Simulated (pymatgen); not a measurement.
# Cu₃Sb seen with X-rays and with neutrons

Cu₃Sb in the cubic space group Fm3̄m; a = 6.226 Å (computed by DFT). Both patterns were computed from this one structure by kinematic theory, for Cu Kα₁ radiation (1.5406 Å) and neutrons of 1.5402 Å (nuclear scattering alone). The axis d doesn’t depend on the wavelength, so lines of the same planes stand at the same place.

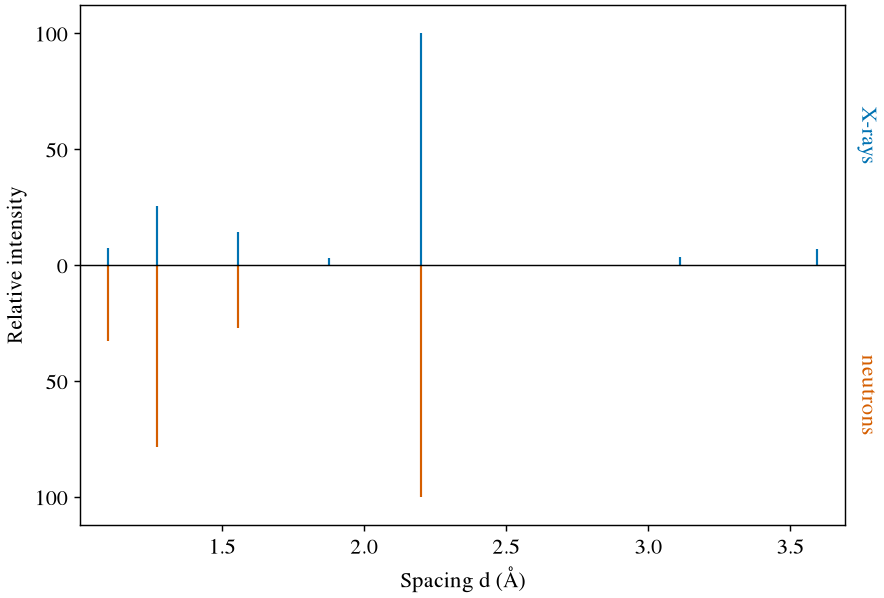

(220), at d = 2.201 Å, is the strongest line with both in the range shown. (422) goes from 26 % with X-rays to 79 % with neutrons. X-rays scatter from electrons, so Sb with 51 of them outweighs Cu with 29, and the atoms' scattering falls off towards small d. Neutrons scatter from nuclei, without such a fall-off, and with scattering lengths that have nothing to do with the number of electrons: 5.6 fm for Sb and 7.7 fm for Cu. The X-ray pattern was computed with B factors of 0.7 to 1.0 Å², the neutron pattern with the atoms at rest. Both patterns are scaled to their strongest line in the range shown; lines under about 2 % are missing. The structure is taken as given: this run doesn't tell whether it is the form that the compound takes at room conditions.

Measured cost of the runs behind these results (pymatgen, Cu3Sb), all on 1 thread of Arm Neoverse V1, shared host:

| run | wall time |
| --- | --- |
| X-ray powder pattern | 1.9 s |
| neutron powder pattern | 1.8 s |
